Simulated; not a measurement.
# HfNiS4: what a guessed cell relaxes into, part 2 of 3

The task: take a trial cell of HfNiS4 to zero force and stress.

DFT PBE, scalar-relativistic, plane waves, PAW. Earlier steps stand in the parts before.

## Step 3: Coarse relaxation

The input, input.yaml:

```yaml
crystal:
  lattice:
    - [0.0, 3.85077242, 3.85077242]
    - [3.85077242, 0.0, 3.85077242]
    - [3.85077242, 3.85077242, 0.0]
  atoms:
    - { symbol: Hf, position: [0.0, 0.0, 0.0] }
    - { symbol: Ni, position: [0.25, 0.25, 0.25], spin: 2.0 }
    - { symbol: S, position: [0.62443975, 0.12668075, 0.62443975] }
    - { symbol: S, position: [0.62443975, 0.62443975, 0.12668075] }
    - { symbol: S, position: [0.62443975, 0.62443975, 0.62443975] }
    - { symbol: S, position: [0.12668075, 0.62443975, 0.62443975] }
basis:
  ecutwfc: 420
kpoints:
  mp_grid: { grid: [4, 4, 4] }
hamiltonian:
  xc: pbe
scf:
  occupations: { method: gaussian, width: 0.1 }
  lower_state_search: "off"
output:
  forces: true
  stress: true
  eigenvalues: true
  populations: true
magnetization:
  spin_polarized: true
relax:
  adjacent_minimum: "off"
  f_tol: 0.04
  max_steps: 70
  cell: { stress_tol: 0.4 }
```

Command:

```console
$ dft run input.yaml --threads 1 --pin off --max-ram 2560MiB --backend cpu --events-out ev --progress --plain --runs-dir out
```

Log:

```text
Warning: RAYON_NUM_THREADS=1 ignored (pool sized by the plan → 1); use --threads N
Engine: dft, aarch64-unknown-linux-gnu
Pseudopotentials: kind: paw
Pseudopotential: Hf, paw, valence charge 26, recommended cutoff 420 eV (normal), Hf.paw
Pseudopotential: Ni, paw, valence charge 18, recommended cutoff 420 eV (normal), Ni.paw
Pseudopotential: S, paw, valence charge 6, recommended cutoff 420 eV (normal), S.paw
Functional definition: PBE
  parameter kappa = 0.804
  parameter beta = 0.06672455060314922
  exchange = pbe_x(kappa = kappa, mu = beta*pi^2/3)
  correlation = pbe_c(beta = beta)
Crystal: 6 atoms, lattice volume = 114.202 Å³
Basis set: ecut = 420 eV, 2229 PW (Γ), exchange–correlation on 80×80×80 points (8 copies of the dense FFT grid, shifted against one another)
Bands: 42, of which v1, the nominal top of the filled ones, is band 34 counted from 1 (33 counted from 0)
Symmetry: 24 space group operations
Space group: F-43m (ITA 216), of the structure as read, at distance tolerance 4.9e-5 Å
Magnetic group: BNS 216.74 (UNI 1576), of the structure as read, at distance tolerance 4.9e-5 Å
k-points: 8 of 64 (time reversal used)
Non-local potential: Hf, projectors of the file, l = 0: 3, l = 1: 2, l = 2: 2, l = 3: 3
Non-local potential: Ni, projectors of the file, l = 0: 3, l = 1: 2, l = 2: 3, l = 3: 1
Non-local potential: S, projectors of the file, l = 0: 2, l = 1: 2, l = 2: 2
PAW form: soft (Blöchl's): semilocal exchange-correlation on the pseudo side does not see the compensation charge
PAW one-centre angular grid: Hf, 590 points (default); XC on 64 Gauss nodes
PAW one-centre angular grid: Ni, 590 points (default); XC on 64 Gauss nodes
PAW one-centre angular grid: S, 110 points (default); XC on 64 Gauss nodes
Initial density: superposition of atomic densities (chi_scale 0.1, normalization cell, long waves kept (reshape's long-wave potential 0.00 eV rms))
Starting moments: Σ|m| = 2 μB on 1 of 6 sites
Initial wavefunctions: pseudopotential atomic-orbital guess
Functional: x = pbe(κ = 0.804, μ = 0.2195149727645171), c = pbe(β = 0.06672455060314922)
SCF iter   1: F=—  HF=-25169.037188 eV  |F-HF|=—  |Δ(HF+E_count)|=         —  Δρ=2.54e-1 (↑9.10e-2 ↓2.54e-1)  dr2=1.64e2  dr2_m=7.57e0  M=3.709 μB ∫|m|=4.426 μB  β_m=0.30  ethr=3.10e-3  ⟨swp⟩=5.0  Hψ=2189  notcnv=0
preconditioner: auto → Kerker (q_TF=auto, 2.502 Å⁻¹)  [metal: Δε(μ)=0.004 eV  Ē_g=9.249 eV  σ=0.100 eV  W_gap=0.02  n_scr=26 (ndim 8)  ℏωp=25.1 eV  f_vac=0.000  D(μ)=7.13/eV (n_scr^D=64)]
spin=Collinear: Kerker preconditioning applied to the charge; magnetization (m = ρ↑ − ρ↓) channel mixes plain (no charge-response kernel on spin).
SCF iter   2: F=—  HF=-25178.308840 eV  |F-HF|=—  |Δ(HF+E_count)|=    9.27e0  Δρ=2.60e-1 (↑5.10e-2 ↓2.60e-1)  dr2=7.44e1  dr2_m=1.24e1  M=0.151 μB ∫|m|=0.191 μB  β_m=0.30  ethr=3.10e-3  ⟨swp⟩=4.1  Hψ=2340  notcnv=0  defer=27
SCF iter   3: F=—  HF=-25165.915743 eV  |F-HF|=—  |Δ(HF+E_count)|=    1.24e1  Δρ=1.83e-1 (↑2.17e-2 ↓1.83e-1)  dr2=2.81e1  dr2_m=1.03e1  M=0.432 μB ∫|m|=0.435 μB  β_m=0.30  ethr=3.10e-3  ⟨swp⟩=3.0  Hψ=1671  notcnv=0  defer=45
SCF iter   4: F=—  HF=-25165.616311 eV  |F-HF|=—  |Δ(HF+E_count)|=   2.99e-1  Δρ=1.76e-1 (↑8.13e-2 ↓1.76e-1)  dr2=7.36e1  dr2_m=2.40e0  M=3.101 μB ∫|m|=4.161 μB  β_m=0.30  ethr=3.10e-3  ⟨swp⟩=3.3  Hψ=1585  notcnv=0  defer=43
SCF iter   5: F=—  HF=-25163.481028 eV  |F-HF|=—  |Δ(HF+E_count)|=    2.14e0  Δρ=1.18e-1 (↑5.67e-2 ↓1.18e-1)  dr2=5.00e0  dr2_m=7.93e0  M=0.934 μB ∫|m|=1.186 μB  β_m=0.30  ethr=3.10e-3  ⟨swp⟩=2.4  Hψ=1428  notcnv=0  defer=27
SCF iter   6: F=—  HF=-25164.148355 eV  |F-HF|=—  |Δ(HF+E_count)|=   6.67e-1  Δρ=1.60e-1 (↑4.66e-2 ↓1.60e-1)  dr2=1.37e1  dr2_m=1.11e1  M=0.652 μB ∫|m|=0.747 μB  β_m=0.30  ethr=3.10e-3  ⟨swp⟩=2.0  Hψ=979  notcnv=0  defer=40
SCF iter   7: F=—  HF=-25163.357574 eV  |F-HF|=—  |Δ(HF+E_count)|=   7.91e-1  Δρ=6.24e-2 (↑6.24e-2 ↓4.68e-2)  dr2=2.58e-1  dr2_m=3.11e0  M=1.389 μB ∫|m|=1.948 μB  β_m=0.30  ethr=3.10e-3  ⟨swp⟩=2.4  Hψ=866  notcnv=0  defer=40
Mixer restart at iter 7: flushing history
spin-set hold released at iteration 7 (the charge has settled, or the pull on large starting moments outlasts its swing): the magnetisation degrees of freedom join the quasi-Newton model from the next iteration; the mixer history was flushed
SCF iter   8: F=—  HF=-25163.798859 eV  |F-HF|=—  |Δ(HF+E_count)|=   4.41e-1  Δρ=1.07e-1 (↑4.17e-2 ↓1.07e-1)  dr2=4.93e0  dr2_m=5.79e0  M=0.924 μB ∫|m|=1.153 μB  β_m=0.65  ethr=3.79e-4  ⟨swp⟩=2.0  Hψ=1105  notcnv=0  defer=42  recentre
SCF iter   9: F=—  HF=-25164.685585 eV  |F-HF|=—  |Δ(HF+E_count)|=   8.87e-1  Δρ=1.27e-1 (↑1.78e-2 ↓1.27e-1)  dr2=1.30e1  dr2_m=5.42e0  M=0.481 μB ∫|m|=0.667 μB  β_m=0.82  ethr=3.79e-4  ⟨swp⟩=2.1  Hψ=1043  notcnv=0  defer=42
SCF iter  10: F=—  HF=-25164.390949 eV  |F-HF|=—  |Δ(HF+E_count)|=   2.95e-1  Δρ=7.53e-2 (↑2.42e-2 ↓7.53e-2)  dr2=5.77e0  dr2_m=2.48e0  M=0.190 μB ∫|m|=0.886 μB  β_m=0.91  ethr=3.79e-4  ⟨swp⟩=2.5  Hψ=1437  notcnv=0  defer=44
SCF iter  11: F=—  HF=-25165.224161 eV  |F-HF|=—  |Δ(HF+E_count)|=   8.33e-1  Δρ=1.13e-1 (↑5.18e-3 ↓1.13e-1)  dr2=1.57e1  dr2_m=3.21e0  M=-0.524 μB ∫|m|=0.848 μB  β_m=0.88  ethr=3.79e-4  ⟨swp⟩=2.7  Hψ=1297  notcnv=0  defer=44
SCF iter  12: F=—  HF=-25165.423660 eV  |F-HF|=—  |Δ(HF+E_count)|=   1.99e-1  Δρ=1.17e-1 (↑5.11e-3 ↓1.17e-1)  dr2=1.72e1  dr2_m=3.44e0  M=-0.820 μB ∫|m|=1.136 μB  β_m=0.94  ethr=3.79e-4  ⟨swp⟩=1.9  Hψ=941  notcnv=0  defer=44
SCF iter  13: F=—  HF=-25165.470820 eV  |F-HF|=—  |Δ(HF+E_count)|=   4.72e-2  Δρ=1.20e-1 (↑2.99e-3 ↓1.20e-1)  dr2=1.77e1  dr2_m=3.75e0  M=-0.911 μB ∫|m|=1.247 μB  β_m=0.87  ethr=3.79e-4  ⟨swp⟩=2.0  Hψ=871  notcnv=0  defer=44
SCF iter  14: F=—  HF=-25165.511365 eV  |F-HF|=—  |Δ(HF+E_count)|=   4.05e-2  Δρ=1.21e-1 (↑3.24e-3 ↓1.21e-1)  dr2=1.80e1  dr2_m=3.80e0  M=-0.902 μB ∫|m|=1.235 μB  β_m=0.23  ethr=3.79e-4  ⟨swp⟩=1.1  Hψ=628  notcnv=0  defer=44
SCF iter  15: F=—  HF=-25165.231439 eV  |F-HF|=—  |Δ(HF+E_count)|=   2.80e-1  Δρ=1.15e-1 (↑2.42e-3 ↓1.15e-1)  dr2=1.59e1  dr2_m=3.44e0  M=-0.966 μB ∫|m|=1.319 μB  β_m=0.09  ethr=3.79e-4  ⟨swp⟩=1.8  Hψ=670  notcnv=0  defer=44
SCF iter  16: F=—  HF=-25165.071407 eV  |F-HF|=—  |Δ(HF+E_count)|=   1.60e-1  Δρ=1.11e-1 (↑2.53e-3 ↓1.11e-1)  dr2=1.48e1  dr2_m=3.25e0  M=-1.103 μB ∫|m|=1.454 μB  β_m=0.03  ethr=3.79e-4  ⟨swp⟩=1.9  Hψ=832  notcnv=0  defer=44
SCF iter  17: F=—  HF=-25164.041399 eV  |F-HF|=—  |Δ(HF+E_count)|=    1.03e0  Δρ=3.36e-2 (↑3.36e-2 ↓2.72e-2)  dr2=2.34e0  dr2_m=9.19e-2  M=0.275 μB ∫|m|=2.215 μB  β_m=0.12  ethr=3.79e-4  ⟨swp⟩=3.3  Hψ=1440  notcnv=0  defer=44
SCF iter  18: F=—  HF=-25164.183255 eV  |F-HF|=—  |Δ(HF+E_count)|=   1.42e-1  Δρ=6.70e-2 (↑8.62e-3 ↓6.70e-2)  dr2=4.55e0  dr2_m=1.47e0  M=-0.403 μB ∫|m|=1.129 μB  β_m=0.01  ethr=3.79e-4  ⟨swp⟩=2.0  Hψ=1423  notcnv=0  defer=44
SCF iter  19: F=—  HF=-25164.045734 eV  |F-HF|=—  |Δ(HF+E_count)|=   1.38e-1  Δρ=1.58e-2 (↑1.58e-2 ↓1.54e-2)  dr2=1.37e-1  dr2_m=2.31e-1  M=0.508 μB ∫|m|=1.418 μB  β_m=0.04  ethr=3.79e-4  ⟨swp⟩=2.2  Hψ=1012  notcnv=0  defer=44
SCF iter  20: F=—  HF=-25164.232829 eV  |F-HF|=—  |Δ(HF+E_count)|=   1.87e-1  Δρ=6.95e-2 (↑1.71e-2 ↓6.95e-2)  dr2=8.25e0  dr2_m=7.62e-1  M=1.603 μB ∫|m|=2.091 μB  β_m=0.04  ethr=2.02e-4  ⟨swp⟩=2.1  Hψ=1117  notcnv=0  defer=41  recentre
SCF iter  21: F=—  HF=-25164.108783 eV  |F-HF|=—  |Δ(HF+E_count)|=   1.24e-1  Δρ=3.87e-2 (↑3.42e-3 ↓3.87e-2)  dr2=1.64e0  dr2_m=4.12e-1  M=0.903 μB ∫|m|=1.174 μB  β_m=0.04  ethr=2.02e-4  ⟨swp⟩=2.1  Hψ=1281  notcnv=0  defer=43
SCF iter  22: F=—  HF=-25164.052493 eV  |F-HF|=—  |Δ(HF+E_count)|=   5.63e-2  Δρ=8.21e-3 (↑5.04e-3 ↓8.21e-3)  dr2=2.88e-2  dr2_m=3.80e-2  M=1.304 μB ∫|m|=1.500 μB  β_m=0.52  ethr=2.02e-4  ⟨swp⟩=1.7  Hψ=852  notcnv=0  defer=43
SCF iter  23: F=—  HF=-25164.088110 eV  |F-HF|=—  |Δ(HF+E_count)|=   3.56e-2  Δρ=2.64e-2 (↑3.48e-3 ↓2.64e-2)  dr2=7.90e-1  dr2_m=1.72e-1  M=1.216 μB ∫|m|=1.285 μB  β_m=0.76  ethr=4.24e-5  ⟨swp⟩=2.5  Hψ=1190  notcnv=0  defer=43  recentre
SCF iter  24: F=—  HF=-25164.076202 eV  |F-HF|=—  |Δ(HF+E_count)|=   1.19e-2  Δρ=1.67e-2 (↑2.90e-3 ↓1.67e-2)  dr2=2.85e-1  dr2_m=8.51e-2  M=1.292 μB ∫|m|=1.297 μB  β_m=0.88  ethr=4.24e-5  ⟨swp⟩=2.0  Hψ=1133  notcnv=0  defer=43
SCF iter  25: F=—  HF=-25164.065672 eV  |F-HF|=—  |Δ(HF+E_count)|=   1.05e-2  Δρ=3.58e-3 (↑3.58e-3 ↓2.74e-3)  dr2=4.72e-3  dr2_m=9.93e-3  M=1.387 μB ∫|m|=1.388 μB  β_m=0.94  ethr=4.24e-5  ⟨swp⟩=2.0  Hψ=1061  notcnv=0  defer=43
SCF iter  26: F=—  HF=-25164.075743 eV  |F-HF|=—  |Δ(HF+E_count)|=   1.01e-2  Δρ=6.30e-3 (↑2.24e-3 ↓6.30e-3)  dr2=7.61e-2  dr2_m=7.31e-3  M=1.344 μB ∫|m|=1.345 μB  β_m=0.56  ethr=6.94e-6  ⟨swp⟩=2.0  Hψ=1167  notcnv=0  defer=43  recentre
SCF iter  27: F=—  HF=-25164.078486 eV  |F-HF|=—  |Δ(HF+E_count)|=   2.74e-3  Δρ=2.01e-3 (↑1.02e-3 ↓2.01e-3)  dr2=6.02e-3  dr2_m=1.01e-3  M=1.189 μB ∫|m|=1.190 μB  β_m=0.81  ethr=6.94e-6  ⟨swp⟩=2.0  Hψ=1028  notcnv=0  defer=43
SCF iter  28: F=—  HF=-25164.079804 eV  |F-HF|=—  |Δ(HF+E_count)|=   1.32e-3  Δρ=1.74e-3 (↑7.29e-4 ↓1.74e-3)  dr2=5.38e-3  dr2_m=4.25e-4  M=1.105 μB ∫|m|=1.106 μB  β_m=0.75  ethr=6.94e-6  ⟨swp⟩=1.4  Hψ=646  notcnv=0  defer=43
SCF iter  29: F=—  HF=-25164.080629 eV  |F-HF|=—  |Δ(HF+E_count)|=   8.24e-4  Δρ=4.00e-3 (↑7.66e-4 ↓4.00e-3)  dr2=2.47e-2  dr2_m=2.75e-3  M=1.114 μB ∫|m|=1.122 μB  β_m=0.53  ethr=6.94e-6  ⟨swp⟩=2.0  Hψ=726  notcnv=0  defer=43  recentre
SCF iter  30: F=—  HF=-25164.080014 eV  |F-HF|=—  |Δ(HF+E_count)|=   6.15e-4  Δρ=5.06e-4 (↑1.55e-4 ↓5.06e-4)  dr2=3.94e-4  dr2_m=5.05e-5  M=1.072 μB ∫|m|=1.081 μB  β_m=0.73  ethr=6.94e-6  ⟨swp⟩=1.9  Hψ=692  notcnv=0  defer=43
SCF iter  31: F=—  HF=-25164.080042 eV  |F-HF|=—  |Δ(HF+E_count)|=   2.87e-5  Δρ=2.17e-4 (↑5.09e-5 ↓2.17e-4)  dr2=6.96e-5  dr2_m=8.64e-6  M=1.055 μB ∫|m|=1.076 μB  β_m=0.87  ethr=5.80e-7  ⟨swp⟩=2.1  Hψ=777  notcnv=0  defer=43
SCF iter  32: F=—  HF=-25164.080022 eV  |F-HF|=—  |Δ(HF+E_count)|=   2.03e-5  Δρ=5.66e-5 (↑2.01e-5 ↓5.66e-5)  dr2=6.27e-6  dr2_m=4.24e-7  M=1.057 μB ∫|m|=1.080 μB  β_m=0.93  ethr=1.02e-7  ⟨swp⟩=1.4  Hψ=719  notcnv=0  defer=43
SCF iter  33: F=—  HF=-25164.080022 eV  |F-HF|=—  |Δ(HF+E_count)|=   1.59e-7  Δρ=1.52e-5 (↑5.12e-6 ↓1.52e-5)  dr2=2.87e-7  dr2_m=8.13e-8  M=1.058 μB ∫|m|=1.082 μB  β_m=0.76  ethr=9.22e-9  ⟨swp⟩=2.0  Hψ=794  notcnv=0  defer=43
SCF iter  34: F=—  HF=-25164.080022 eV  |F-HF|=—  |Δ(HF+E_count)|=   6.53e-8  Δρ=1.16e-5 (↑2.52e-6 ↓1.16e-5)  dr2=1.49e-7  dr2_m=3.58e-8  M=1.058 μB ∫|m|=1.082 μB  β_m=0.88  ethr=4.22e-10  ⟨swp⟩=2.0  Hψ=962  notcnv=0  defer=43
iter 35 did not close the SCF: its close was put off for a magnetic moment that had not settled (scf_convergence_deferred on its scf_iter line)
SCF iter  35: F=-25164.080022 eV  HF=-25164.080022 eV  |F-HF|=1.09e-8  |Δ(HF+E_count)|=   5.15e-9  Δρ=2.71e-6 (↑8.10e-7 ↓2.71e-6)  dr2=1.39e-8  dr2_m=2.12e-9  M=1.059 μB ∫|m|=1.082 μB  β_m=0.89  ethr=1.47e-10  ⟨swp⟩=8.9  Hψ=2626  notcnv=0
SCF iter  36: F=-25164.080022 eV  HF=-25164.080022 eV  |F-HF|=1.47e-8  |Δ(HF+E_count)|=  3.53e-10  Δρ=3.12e-6 (↑8.69e-7 ↓3.12e-6)  dr2=1.57e-8  dr2_m=1.49e-9  M=1.059 μB ∫|m|=1.082 μB  ethr=2.05e-11  ⟨swp⟩=2.0  Hψ=1794  notcnv=0
SCF 1 converged in 36 iterations: F = -25164.080022 eV  dr2 = 1.57e-8
relax step   1: F+E_penalty+E_count = -25164.08002194 eV  Δ(F+E_penalty+E_count) = +0.000e0 eV  max|allowed force component| = 2.303e-3 eV/Å  Δτ_max = 0.0000 Å  P = -9.844 GPa  Ω = 114.202 Å³  (36 SCF iters, dr2 threshold 1.00e-7 eV, accepted)
[... 26 lines left out ...]
relax step   2: F+E_penalty+E_count = -25164.70659009 eV  Δ(F+E_penalty+E_count) = -6.266e-1 eV  max|allowed force component| = 1.740e-2 eV/Å  Δτ_max = 0.0047 Å  P = -1.834 GPa  Ω = 98.380 Å³  energy of the carried Pulay correction = +1.644e-3 eV  (15 SCF iters, dr2 threshold 6.00e-7 eV, accepted)
[... 21 lines left out ...]
relax step   3: F+E_penalty+E_count = -25164.71947038 eV  Δ(F+E_penalty+E_count) = -1.288e-2 eV  max|allowed force component| = 5.209e-3 eV/Å  Δτ_max = 0.0015 Å  P = +0.575 GPa  Ω = 95.365 Å³  energy of the carried Pulay correction = +1.985e-3 eV  (14 SCF iters, dr2 threshold 6.00e-7 eV, accepted)
[... 24 lines left out ...]
relax step   4: F+E_penalty+E_count = -25164.72059758 eV  Δ(F+E_penalty+E_count) = -1.127e-3 eV  max|allowed force component| = 1.399e-5 eV/Å  Δτ_max = 0.0003 Å  P = -0.023 GPa  Ω = 96.068 Å³  energy of the carried Pulay correction = +1.905e-3 eV  (15 SCF iters, dr2 threshold 6.00e-7 eV, accepted)
[... 20 lines left out ...]
relax step   5: F+E_penalty+E_count = -25164.71827515 eV  Δ(F+E_penalty+E_count) = +2.322e-3 eV  max|allowed force component| = 1.863e-5 eV/Å  Δτ_max = 0.0000 Å  P = -0.020 GPa  Ω = 96.068 Å³  stress off target by 1.95e-2 GPa  SCF on the basis re-selected at this cell (its energy is not comparable with the rows above)  (11 SCF iters)
basis re-selected at this cell: Δ(F+E_penalty+E_count) = +2.322e-3 eV, ΔP = +0.004 GPa vs the last step (what re-selecting the basis moved, of the pressure what is left beyond the Pulay correction that the steps carried, after the strain that the cell walked since its last selection, with what the two solves' SCF thresholds leave and, on support functions, any second-order correction that the steps lacked; it is no measure of the basis error at this ecutwfc). The dense FFT grid was sized anew with the basis: this SCF ran on 36×36×36 points, the steps before it on 40×40×40, so part of this shift can come from that change (see relax.cell in the input reference). This SCF's stress stands 1.95e-2 GPa from its target on what of the cell is left free (relax.cell.stress_tol is 4.00e-1 GPa) and its largest allowed force component is 1.86e-5 eV/Å (relax.f_tol is 4.00e-2 eV/Å): within both
SCF converged after 11 iterations
Magnetization: 0.2610 μB (34.1305 up, 33.8695 down)
Absolute magnetization: 0.3118 μB (∫|ρ↑−ρ↓|, with the PAW one-centre terms)
Spin contamination: 0.0031 ħ² per cell (⟨S²⟩ above its minimum at these occupations)
Per-site moments (μB) at R_I (Å): [(-0.014715093783397653, 1.243566795214757), (0.15089580175679157, 1.2430411843215503), (0.028343482540827695, 1.0578271117006057), (0.02834348254082736, 1.0578271117006053), (0.02834348254082689, 1.0578271117006053), (0.028343482540827143, 1.0578271117006057)]
Free energy (F): -25164.718275 eV
Harris-Foulkes:  -25164.718275 eV  (|F-HF|=7.71e-10)
Internal energy: -25164.676665 eV  (E = F + TS)
E sigma→0 (E₀):  -25164.697470 eV
Entropy (-TS):   -0.041611 eV (-6.935 meV/atom)
Fermi energy:    13.519065 eV
--- Per-component energies (eV) ---
  E_band       = -373.552552
  E_kinetic    = 1127.874219
  E_local      = -11128.059321  (includes V_loc(G=0)·N_el)
  E_nonlocal   = -479.168705
  E_hartree    = 4980.084550
  E_xc         = -768.307755
  E_vxc        = -719.205216  (∫ρ·V_xc dr)
  E_paw        = -10965.909816  (= ΣΔE_a)
  E_vpaw       = 864.838211  (= ΣTr[D̂ρ^β])
  E_aug_tail   = 0.000507  (compensation charges beyond the density's cutoff)
  E_ewald      = -7931.190345
  E_smearing   = -0.041611  (= −TS)
  E_closure    = -0.000000  (closes the sum)
  Σ components = -25164.718275   (vs F -25164.718275, Δ=0.00e0)
--- Forces (eV/Å), atoms counted from 1 ---
  atom   1  Hf     0.00000000    -0.00000000     0.00000000
  atom   2  Ni    -0.00000000    -0.00000000    -0.00000000
  atom   3  S      0.00001863    -0.00001863     0.00001863
  atom   4  S      0.00001863     0.00001863    -0.00001863
  atom   5  S     -0.00001863    -0.00001863    -0.00001863
  atom   6  S     -0.00001863     0.00001863     0.00001863
  max |Σ_I F_I| component: 1.35e-16 eV/Å
--- Stress (GPa, compression-positive) ---
       -0.019537       0.000000       0.000000
       -0.000000      -0.019537      -0.000000
        0.000000      -0.000000      -0.019537
  P = ⅓ Tr σ = -0.0195 GPa (-0.195 kbar)
--- Band table (eV; the first three rows and the last of 16) ---
  k-point 0 ↑: bands = ["-88.8321", "-49.9641", "-49.2663", "-49.2663", "-49.2663", "-18.5270", "-18.5270", "-18.5270", "-3.9377", "0.0262", "0.0262", "0.0262", "0.0482", "0.0482", "0.0482", "0.0559", "1.3018", "1.3018", "1.3018", "3.9112", "6.5179", "6.5179", "6.5179", "7.7907", "7.7907", "11.0158", "12.4464", "12.4464", "12.4464", "12.9169", "12.9169", "14.6940", "14.6940", "14.6940", "14.7253", "14.7253", "14.7253", "16.1286", "16.1286", "16.1286", "16.6035", "16.6035"]
[... 3 lines left out ...]
--- Relaxed structure (4 steps of the walk, 4 accepted, 1 SCFs on fresh bases) ---
  F+E_penalty+E_count = -25164.71827515 eV   max|allowed force component| = 1.863e-5 eV/Å   (the final SCF, on the basis selected at the relaxed cell)
  cell:  # Å, volume = 96.0683 Å³
    - [-6.942444394820241e-33, 3.6351029302845617, 3.6351029302845617]
    - [3.635102930284561, -7.120782415971588e-33, 3.6351029302845617]
    - [3.635102930284561, 3.6351029302845617, -1.342630530667988e-32]
  atoms:
    - { symbol: Hf, position: [-7.625433454766008e-21, -1.1144864280037291e-20, 1.583743871374292e-20] }
    - { symbol: Ni, position: [0.25, 0.25, 0.25] }
    - { symbol: S, position: [0.6247093566748676, 0.12587192997539726, 0.6247093566748676] }
    - { symbol: S, position: [0.6247093566748676, 0.6247093566748676, 0.1258719299753972] }
    - { symbol: S, position: [0.6247093566748675, 0.6247093566748677, 0.6247093566748676] }
    - { symbol: S, position: [0.1258719299753971, 0.6247093566748677, 0.6247093566748676] }
--- Löwdin populations: 6 sites ---
  site symbol       q [e]    m [muB]
     0     Hf     25.5313    -0.0263
     1     Ni     17.6891     0.1506
     2      S      6.0228     0.0350
     3      S      6.0228     0.0350
     4      S      6.0228     0.0350
     5      S      6.0228     0.0350
  spilling = 0.010122 (of n_electrons = 68.000000)
```

It took 79 s on 1 thread of Arm Neoverse V1, shared host; peak memory 0.41 GiB.

Relaxation path:

```
step  energy from step 1 (eV/cell)  largest force component (eV/Å)  pressure (GPa)  volume (Å³)
   1                        0.0000                          0.0023           -9.84       114.20
   2                       -0.6266                          0.0174           -1.83        98.38
   3                       -0.6394                          0.0052            0.58        95.37
   4                       -0.6406                          0.0000           -0.02        96.07
   5                       -0.6383                          0.0000           -0.02        96.07
```

Step 1 is the start. Step 5 repeats the geometry before it on a plane-wave basis chosen anew for that cell, so its energy need not be comparable with the rows above.

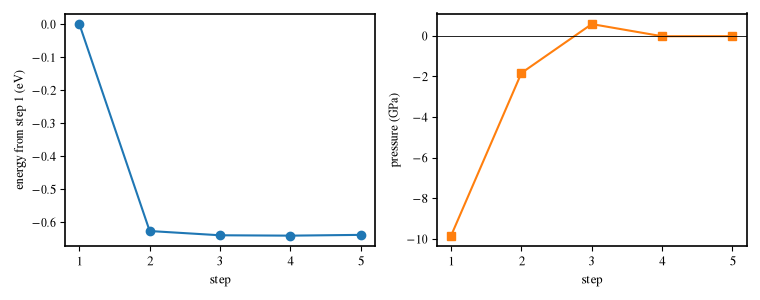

Energy and pressure along the relaxation.

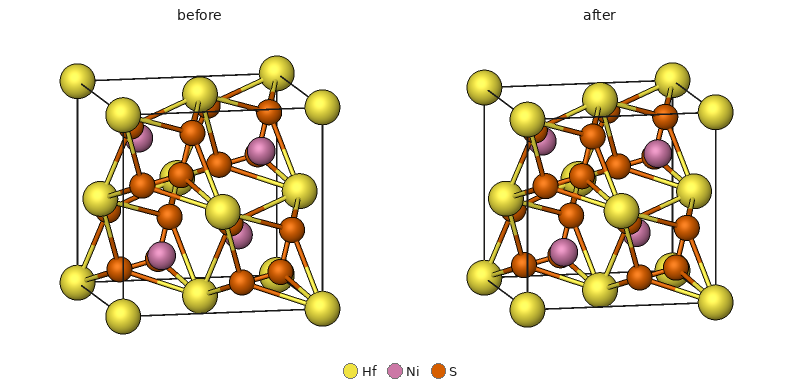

Before and after, at one scale.

Lengths and angles in the start's conventional setting:

|  | before | after | change |
| --- | --- | --- | --- |
| a (Å) | 7.702 | 7.270 | -5.6 % |
| b (Å) | 7.702 | 7.270 | -5.6 % |
| c (Å) | 7.702 | 7.270 | -5.6 % |
| volume (Å³/atom) | 19.03 | 16.01 | -15.9 % |
| shortest distance (Å) | 2.711 | 2.564 | -5.4 % |
| space group (0.01 Å) | F-43m | F-43m | same |

Forces and stress were held to the start's 24 operations: a distortion of lower symmetry was not tested.

By site:

| atom | moment in the atom's sphere (μB) | Löwdin electrons |
| --- | --- | --- |
| Hf1 | -0.01 | 25.53 |
| Ni2 | 0.15 | 17.69 |
| S3 | 0.03 | 6.02 |
| S4 | 0.03 | 6.02 |
| S5 | 0.03 | 6.02 |
| S6 | 0.03 | 6.02 |

The Löwdin counts miss 0.69 of the 68 electrons, which the atomic orbitals do not span, so they are no charges.

(Part 2 of 3 ends here.)
